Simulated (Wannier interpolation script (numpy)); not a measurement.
# Fe₄N: a map of the Berry curvature

Fe₄N (space group Pm3̄m, No. 221), with a = 3.674 Å. The curvature comes from a PBE run with spin–orbit coupling in the unnamed code, interpolated by Wannier functions on 4 × 4 × 4 k-points. The map shows the x component of the Berry curvature of the filled states on the plane through Γ at right angles to y, over one repeat of the reciprocal lattice. x, y and z run along the cube edges. The majority spins point along [1 1 1]; turning them round would reverse the colours.

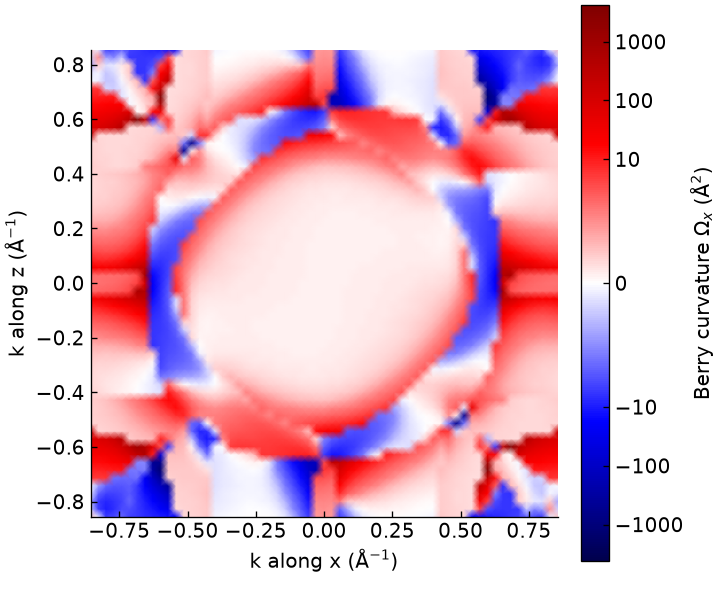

The curvature is very uneven: 0.6 % of the points hold half of its total size. Sampled on 61 × 61 points, the values run from −1231 to 4204 Å², and the colour scale is logarithmic away from zero. The points lie 0.029 Å⁻¹ apart; finer structure doesn't show, so thin lines can break up into dashes, and the extremes depend on the spacing. Large values arise where a filled and an empty band nearly touch. Sums over the zone, such as the Hall conductivity, therefore need dense meshes.

Unless a measurement is named, the values are calculated.

The run (Wannier interpolation script, sums over meshes up to 56×56×56, PBE, spin-orbit, Fe4N, 5 atoms, k-mesh 4×4×4, cutoff 980 eV) took 5.4 min on 4 threads of Arm Neoverse V1, shared host. The earlier runs whose files it reads are not counted.
